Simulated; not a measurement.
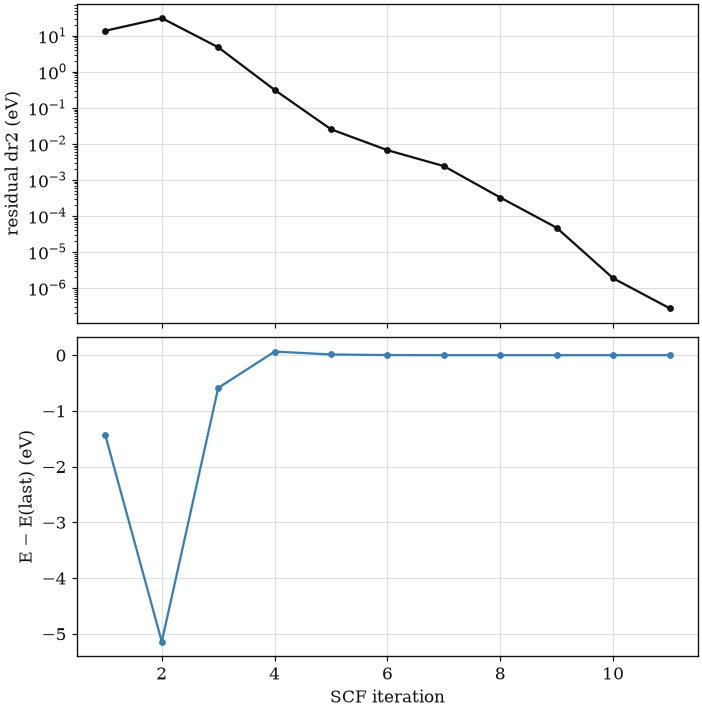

The plot shows the SCF iterations of a calculation: density residual dr2, Harris–Foulkes energy less its last value.

- system: Cu$_{2}$SeO (C2, 8 atoms in the cell)
- method: DFT PBE+U, scalar-relativistic, plane waves, PAW; cutoff 420 eV, 8×8×6 k-mesh, Gaussian smearing of 0.1 eV, U = 4 eV on Cu d

**How did this run end?**

It did not finish: the time limit cut it off after 11 iterations. The residual is still falling at the last step (down to 2.8 × 10⁻⁷).

Cost: the PBE+U cell relaxation behind this was stopped at its time limit after 2 min of wall time on one thread of AMD EPYC 7R43 (Zen 3). Shared host; development build.
